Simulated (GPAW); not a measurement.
# AlWO4 (Cmmm): the O K absorption edge, part 2 of 4

What does one-electron theory with a core hole give for the O K edge of AlWO4 (Cmmm)?

GPAW 26.7.0; X-ray absorption from dipole matrix elements to empty bands, plane-wave PAW LDA.

So far. Step 2 (Ground state of the crystal): The mesh shows no gap, so the system is treated as a metal and the core electron is put at the Fermi level (neutral cell). Step 3 (Spectrum without a core hole, O atom 3): Main maxima below 24 eV (height): 0.5 eV (1.54), 4.9 eV (1.81), 12.1 eV (2.46) and 20.4 eV (0.56). A K edge sees empty p states; the first features are O p mixed into the empty d states of the W neighbours, and the broad ones above probably into the cations' higher empty bands.

## (4) Spectrum without a core hole, O atom 5

This cheap baseline ignores the attraction of the hole: it shows the absorber's empty states as they are in the ground state. The data set with a hole of occupation 0 only carries the core orbital.

The absorber has 2 Al at 1.89 Å and 1 W at 1.91 Å (distorted trigonal planar, site symmetry 2mm).

File xas.py:

```python
import numpy as np
from ase import Atoms
from ase.parallel import parprint, paropen
from gpaw import GPAW, PW, FermiDirac, Mixer, MixerDif, setup_paths
from gpaw.test import gen
setup_paths.insert(0, '.')
gen('O', name='nch1s', xcname='LDA', corehole=(1, 0, 0), write_xml=True)
from gpaw.mpi import world
world.barrier()

atoms = Atoms('WAlO4',
    cell=[[3.17173431, -3.32172528, 0],
     [3.17173431, 3.32172528, 0],
     [0, 0, 2.82216346]],
    scaled_positions=[[0, 0, 0.5],
     [0.5, 0.5, 0],
     [0.21529261, 0.78470739, 0],
     [0.78470739, 0.21529261, 0],
     [0.69829635, 0.69829635, 0.5],
     [0.30170365, 0.30170365, 0.5]],
    pbc=True)
atoms.calc = calc = GPAW(legacy_gpaw=True, mode=PW(500), xc='LDA', setups={4: 'nch1s'},
    kpts={'size': (8, 8, 12), 'gamma': True}, occupations=FermiDirac(0.1),
    charge=0, mixer=Mixer(0.1, 5, 50), maxiter=150,
    convergence={'density': 0.0001}, txt='scf.txt')
energy = atoms.get_potential_energy() + calc.get_reference_energy()
ef = calc.get_fermi_level()
out = dict(energy=energy, fermi=ef, forces=atoms.get_forces().tolist())
parprint(f'all-electron energy {energy:.4f} eV, Fermi level {ef:.4f} eV')
ev = np.array([[calc.get_eigenvalues(k, s) for k in range(len(calc.get_ibz_k_points()))] for s in range(calc.get_number_of_spins())])
out['homo'], out['lumo'], out['counts'] = ev[ev < ef].max(), ev[ev > ef].min(), sorted(set((ev < ef).sum((0, 2)).tolist()))
out['filled'] = (ev[:, 0] < ef).sum(1).tolist()

from ase.units import Ha
from gpaw.xas import dipole_matrix_elements
nb = int(calc.get_number_of_electrons() / 2) + 44
top = nb
nscf = calc.fixed_density(kpts={'size': (5, 5, 7), 'gamma': True},
    convergence={'eigenstates': 1.0}, txt='nscf.txt')
nscf.diagonalize_full_hamiltonian(nbands=nb)
cell = atoms.cell.array
ops = [cell.T @ U.T @ np.linalg.inv(cell.T) for U in nscf.wfs.kd.symmetry.op_scc]
E = np.arange(-25, 34, 0.1)
fwhm = np.interp(E, [4, 25], [0.9, 3.5])
Y, X, zero, highest = 0, 0, 1e9, 1e9
for spin in range(nscf.get_number_of_spins()):
    wfs = nscf.wfs
    A = dipole_matrix_elements(wfs.setups[4])
    eps = np.zeros((wfs.kd.nibzkpts, nb))
    d = np.zeros((3, A.shape[1], wfs.kd.nibzkpts, nb), complex)
    for kpt in wfs.kpt_u:
        if kpt.s == spin and 4 in kpt.P_ani:
            eps[kpt.k] = kpt.eps_n * Ha
            d[:, :, kpt.k] = (kpt.weight * wfs.nspins / 2) ** 0.5 * np.inner(A, kpt.P_ani[4])
    world.sum(eps)
    world.sum(d)
    T = np.einsum('amkn,bmkn->abkn', d, d.conj()).real
    T = sum(np.einsum('ai,ijkn,bj->abkn', R, T, R) for R in ops) / len(ops)
    empty = eps > ef
    zero, highest = min(zero, eps[empty].min()), min(highest, eps[:, top - 1].min())
    lines = [(eps, T, empty)] if spin == 0 else lines + [(eps, T, empty)]
for eps, T, empty in lines:
    f = np.einsum('aakn->akn', T).reshape(3, -1)
    x = eps.ravel() - zero
    w = np.interp(x, E, fwhm) / 2.35482
    g = np.exp(-0.5 * ((E[:, None] - x) / w) ** 2) / (w * (2 * np.pi) ** 0.5)
    Y = Y + (f * empty.ravel()) @ g.T
    X = X + (f * ~empty.ravel()) @ g.T
out.update(E=E.round(2).tolist(), xas=Y.tolist(), xes=X.tolist(), zero=zero, valid=highest - zero, nk=len(eps), nb=nb)
for i in range(0, len(E), 10):
    parprint(f'{E[i]:7.2f}', *(f'{v:10.3e}' for v in Y[:, i]))
import json
with paropen('out.json', 'w') as f:
    json.dump(out, f)
```

Run with:

```
$ OMP_NUM_THREADS=1 mpirun -n 4 gpaw python xas.py
```

Numbers of over 12 decimals in the logs are rounded to 6 here.

Output:

```text
Input parameters:
  convergence: {density: 0.0001}
  kpts: {gamma: True,
         size: (8, 8, 12)}
  maxiter: 150
  mixer: {backend: pulay,
          beta: 0.1,
          method: separate,
          nmaxold: 5,
          weight: 50}
  mode: {ecut: 500.0,
         name: pw}
  occupations: {fixmagmom: False,
                name: fermi-dirac,
                width: 0.1}
  setups: {4: nch1s}

Initialize ...

[...]
*p    :     0.662075
*d    :     0.000000
--------------------------------

Diagonalizing with gridspacing h=0.050

state   all-electron     PAW
-------------------------------
2s:      -0.872866    -0.873954
2p:      -0.337925    -0.341740
*d:                    0.050276
*f:                    0.077289
-------------------------------
all-electron energy -453260.7003 eV, Fermi level 8.6259 eV
[...]
32.00  3.972e-05  4.921e-05  6.565e-05
  33.00  4.741e-05  5.438e-05  6.674e-05
[key lines of the parts left out:]
Converged after 14 iterations.
Dipole moment: (0.000000, -0.000000, -0.000000) |e|*Ang
Free energy:    -54.559765
Fermi level: 8.62589
```

Run time: 91 s. Hardware: 4 MPI ranks of Arm Neoverse V2, shared host; peak memory 0.48 GiB; 6 min of CPU time.

The O K spectrum, O atom 5, no core hole (energy from the lowest empty level; intensity scaled to a mean of 1 over the first 20 eV; polarised curves are means over the symmetry-equivalent atoms):

| E (eV) | isotropic | ε ∥ x | ε ∥ y | ε ∥ z |
| --- | --- | --- | --- | --- |
| -2.0 | 0.00 | 0.00 | 0.00 | 0.00 |
| -0.5 | 0.06 | 0.01 | 0.05 | 0.13 |
| 1.0 | 1.65 | 0.03 | 3.01 | 1.93 |
| 2.5 | 0.09 | 0.03 | 0.21 | 0.03 |
| 4.0 | 0.09 | 0.13 | 0.11 | 0.04 |
| 5.5 | 0.56 | 1.05 | 0.31 | 0.33 |
| 7.0 | 0.58 | 0.94 | 0.18 | 0.63 |
| 8.5 | 1.00 | 0.70 | 0.67 | 1.63 |
| 10.0 | 1.81 | 1.81 | 1.47 | 2.15 |
| 11.5 | 2.59 | 2.93 | 2.42 | 2.43 |
| 13.0 | 2.50 | 3.08 | 1.97 | 2.45 |
| 14.5 | 1.21 | 2.09 | 0.66 | 0.88 |
| 16.0 | 0.46 | 0.66 | 0.41 | 0.31 |
| 17.5 | 0.32 | 0.31 | 0.43 | 0.23 |
| 19.0 | 0.43 | 0.35 | 0.52 | 0.40 |
| 20.5 | 0.50 | 0.42 | 0.53 | 0.55 |
| 22.0 | 0.47 | 0.41 | 0.47 | 0.55 |
| 23.5 | 0.53 | 0.46 | 0.53 | 0.60 |
| 25.0 | 0.70 | 0.54 | 0.70 | 0.84 |
| 26.5 | 0.79 | 0.56 | 0.83 | 0.98 |
| 28.0 | 0.73 | 0.49 | 0.80 | 0.89 |
| 29.5 | 0.60 | 0.40 | 0.61 | 0.80 |
| 31.0 | 0.55 | 0.39 | 0.51 | 0.75 |

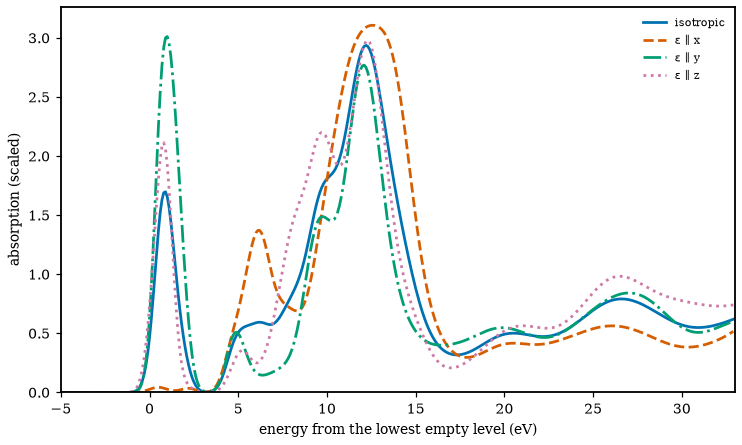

The O K edge, O atom 5, no core hole: main maxima at 0.9 and 12.2 eV.

Main maxima below 24 eV (height): 0.9 eV (1.70) and 12.2 eV (2.94). 

The same matrix elements for filled bands give the O K emission of O atom 5 (ground-state approximation; energy from the lowest empty level, largest value 1):

| E (eV) | emission |
| --- | --- |
| -24.0 | 0.00 |
| -22.5 | 0.00 |
| -21.0 | 0.00 |
| -19.5 | 0.00 |
| -18.0 | 0.00 |
| -16.5 | 0.00 |
| -15.0 | 0.00 |
| -13.5 | 0.00 |
| -12.0 | 0.00 |
| -10.5 | 0.01 |
| -9.0 | 0.27 |
| -7.5 | 0.37 |
| -6.0 | 0.53 |
| -4.5 | 0.96 |
| -3.0 | 0.56 |
| -1.5 | 0.01 |
| 0.0 | 0.00 |
| 1.5 | 0.00 |
| 3.0 | 0.00 |

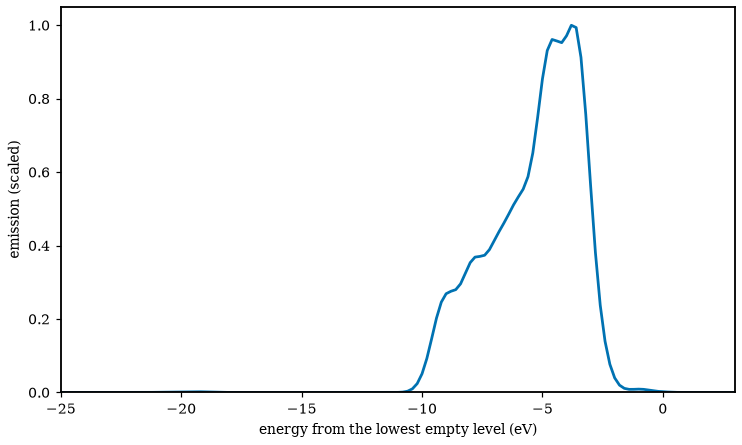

X-ray emission from the filled bands.

Emission maxima: -3.8 eV (1.00).

## (5) Reference energy of the supercell

The photon energy needs a difference of total energies, so the cell and mesh of the coming hole run are first run without a hole.

File scf.py:

```python
import numpy as np
from ase import Atoms
from ase.parallel import parprint, paropen
from gpaw import GPAW, PW, FermiDirac, Mixer, MixerDif, setup_paths
from gpaw.test import gen
setup_paths.insert(0, '.')
gen('O', name='nch1s', xcname='LDA', corehole=(1, 0, 0), write_xml=True)
from gpaw.mpi import world
world.barrier()

atoms = Atoms('W5Al5O20',
    cell=[[0, 6.64345056, 0],
     [-6.34346862, 0, 2.82216346],
     [3.17173431, -3.32172528, 5.64432692]],
    scaled_positions=[[0.1, 0.1, 0.2],
     [0.3, 0.3, 0.6],
     [0.7, 0.7, 0.4],
     [0.5, 0.5, 0],
     [0.9, 0.9, 0.8],
     [0.1, 0.6, 0.2],
     [0.3, 0.8, 0.6],
     [0.7, 0.2, 0.4],
     [0.5, 0, 0],
     [0.9, 0.4, 0.8],
     [0.38470739, 0.6, 0.2],
     [0.58470739, 0.8, 0.6],
     [0.98470739, 0.2, 0.4],
     [0.78470739, 0, 0],
     [0.18470739, 0.4, 0.8],
     [0.81529261, 0.6, 0.2],
     [0.01529261, 0.8, 0.6],
     [0.41529261, 0.2, 0.4],
     [0.21529261, 0, 0],
     [0.61529261, 0.4, 0.8],
     [0.23965927, 0.54136292, 0.47931854],
     [0.43965927, 0.74136292, 0.87931854],
     [0.83965927, 0.14136292, 0.67931854],
     [0.63965927, 0.94136292, 0.27931854],
     [0.03965927, 0.34136292, 0.07931854],
     [0.16034073, 0.85863708, 0.32068146],
     [0.36034073, 0.05863708, 0.72068146],
     [0.76034073, 0.45863708, 0.52068146],
     [0.56034073, 0.25863708, 0.12068146],
     [0.96034073, 0.65863708, 0.92068146]],
    pbc=True)
atoms.calc = calc = GPAW(legacy_gpaw=True, mode=PW(500), xc='LDA', setups={10: 'nch1s'},
    kpts={'size': (3, 3, 3), 'gamma': True}, occupations=FermiDirac(0.1),
    charge=0, mixer=Mixer(0.1, 5, 50), maxiter=150,
    convergence={'density': 0.0001}, txt='scf.txt')
energy = atoms.get_potential_energy() + calc.get_reference_energy()
ef = calc.get_fermi_level()
out = dict(energy=energy, fermi=ef, forces=atoms.get_forces().tolist())
parprint(f'all-electron energy {energy:.4f} eV, Fermi level {ef:.4f} eV')
ev = np.array([[calc.get_eigenvalues(k, s) for k in range(len(calc.get_ibz_k_points()))] for s in range(calc.get_number_of_spins())])
out['homo'], out['lumo'], out['counts'] = ev[ev < ef].max(), ev[ev > ef].min(), sorted(set((ev < ef).sum((0, 2)).tolist()))
out['filled'] = (ev[:, 0] < ef).sum(1).tolist()
import json
with paropen('out.json', 'w') as f:
    json.dump(out, f)
```

Run with:

```
$ OMP_NUM_THREADS=1 mpirun -n 4 gpaw python scf.py
```

Output:

```text
Input parameters:
  convergence: {density: 0.0001}
  kpts: {gamma: True,
         size: (3, 3, 3)}
  maxiter: 150
  mixer: {backend: pulay,
          beta: 0.1,
          method: separate,
          nmaxold: 5,
          weight: 50}
  mode: {ecut: 500.0,
         name: pw}
  occupations: {fixmagmom: False,
                name: fermi-dirac,
                width: 0.1}
  setups: {10: nch1s}

Initialize ...

[...]
2s(2) :    -0.872866     1.079797
*s    :     0.127134
2p(4) :    -0.337925     0.876472
*p    :     0.662075
*d    :     0.000000
--------------------------------

Diagonalizing with gridspacing h=0.050

state   all-electron     PAW
-------------------------------
2s:      -0.872866    -0.873954
2p:      -0.337925    -0.341740
*d:                    0.050276
*f:                    0.077289
-------------------------------
all-electron energy -2266303.5286 eV, Fermi level 8.5769 eV
[key lines of the parts left out:]
Converged after 17 iterations.
Dipole moment: (0.000000, -0.000000, -0.000000) |e|*Ang
Free energy:   -272.809168
Fermi level: 8.57688
```

Wall time 2.4 min (4 MPI ranks); peak memory 0.51 GiB.

Reference energy: -2266303.529 eV with the cores included.

(Part 2 of 4 ends here.)

[Banner, clock and machine lines of the logs are left out without a mark of their own.]

[Logs are printed without paths, hosts, clocks, repeated set-up lines and the standing remarks that a program may print on its own settings, such as how far it seeks lower states.]

[Hosts, paths, dates, database ids (printed as entryN), source tags and the programs' standing remarks are cut or masked in the printed files.]

[Lists of maxima count a maximum above −3 eV only where it reaches 4 % of the highest in the window and stands out from its surroundings by 2 % of it (1.5 % where it reaches 55 %); shoulders and weaker maxima are passed over, and of the rest the first, up to two pre-edge ones and the few strongest are named.]
